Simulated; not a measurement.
# Sr₂Si: crystal structure

Sr₂Si (space group Pnma, No. 62), with a = 7.971 Å, b = 5.089 Å and c = 9.470 Å. Cell and atoms were relaxed with PBEsol.

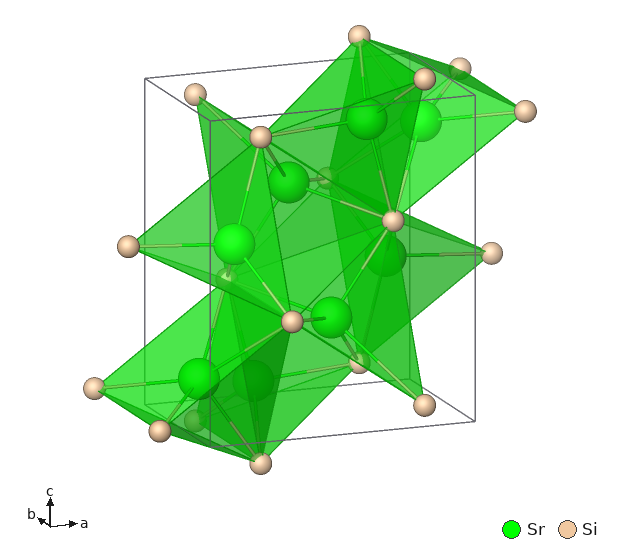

The Sr atoms sit inside the shaded polyhedra. The frame is the conventional cell. Atoms beyond the cell are drawn where they complete the neighbours of those inside.

Of the 8 Sr atoms in the cell, 4 have five Si neighbours, three at 3.22–3.41 Å and two at 3.77 Å, at the corners of a distorted square pyramid. The other 4 have four Si neighbours, 3.13–3.20 Å away, at the corners of a distorted tetrahedron. Each Si is bound to nine Sr. The bonds link all atoms into one three-dimensional net.

With 4 formula units in a cell of 384.1 Å³ the density is 3.52 g/cm³. Whether Sr₂Si takes this structure at room conditions isn't tested here.

The run (cell relaxation, PBEsol, Sr2Si, 12 atoms, k-mesh 4×5×3, cutoff 420 eV) took 15 s on 4 threads of AMD EPYC 9R14 (Zen 4), shared host.
